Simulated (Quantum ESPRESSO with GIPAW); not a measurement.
# Calculated ¹⁹F NMR of BaAlF₅

BaAlF₅ (space group P2₁2₁2₁, No. 19). GIPAW with PBEsol, as programmed for Quantum ESPRESSO, gave the shielding tensors, after the atoms had been relaxed in the given cell. A straight line, fitted to 14 measured shifts of other solids with a scatter of 7.1 ppm, turns shielding into shift; the zero is CFCl₃. The spectrum is drawn from the tensors for spinning at 30 kHz in 11.7 T, with lines 2.0 ppm wide; couplings between nuclei are left out.

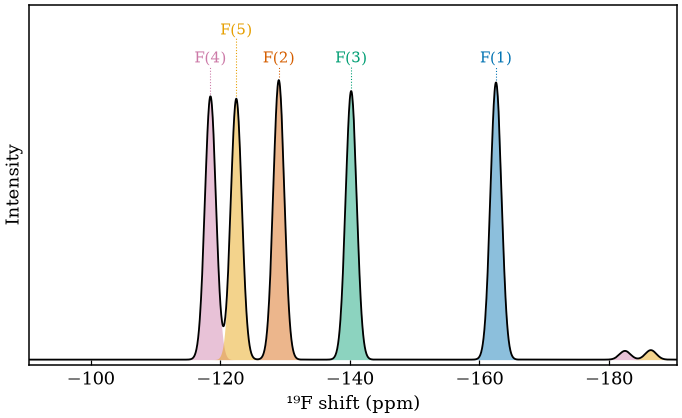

| site | neighbours | atoms in the computed cell | shift (ppm) |
| --- | --- | --- | --- |
| F(4) | one Al and two Ba at 1.80 to 2.72 Å | 4 | −118.5 |
| F(5) | one Al and two Ba at 1.78 to 2.69 Å | 4 | −122.5 |
| F(2) | one Al and three Ba at 1.82 to 2.96 Å | 4 | −129.0 |
| F(3) | one Al and three Ba at 1.79 to 3.09 Å | 4 | −140.2 |
| F(1) | two Al and one Ba at 1.86 to 2.94 Å | 4 | −162.6 |

A line together with its sidebands counts the atoms of its site, here 1 : 1 : 1 : 1 : 1 from left to right. The scale runs to the left, so the line farthest to the right belongs to the most shielded site, F(1). The lines at multiples of 64.0 ppm to either side of a main line are spinning sidebands; faster spinning would move them out and weaken them. NMR of BaAlF₅ has been measured on another structure (P2₁/c).

Wall times in the study that this comes from, which may hold more runs than are used here (PBEsol, BaAlF5, 28 atoms, k-mesh 3×3×1, cutoff 55 Ry), all on 4 MPI ranks of Arm Neoverse V1, shared host:

| program | run | wall time |
| --- | --- | --- |
| Quantum ESPRESSO's pw.x | SCF | 2.3 min |
| Quantum ESPRESSO's gipaw.x | NMR shieldings | 28 min |

Each time is that of one step. Some steps read the files of earlier runs, which need not all be listed here.

[This study's Quantum ESPRESSO runs used a patched development version (8.0dev).]
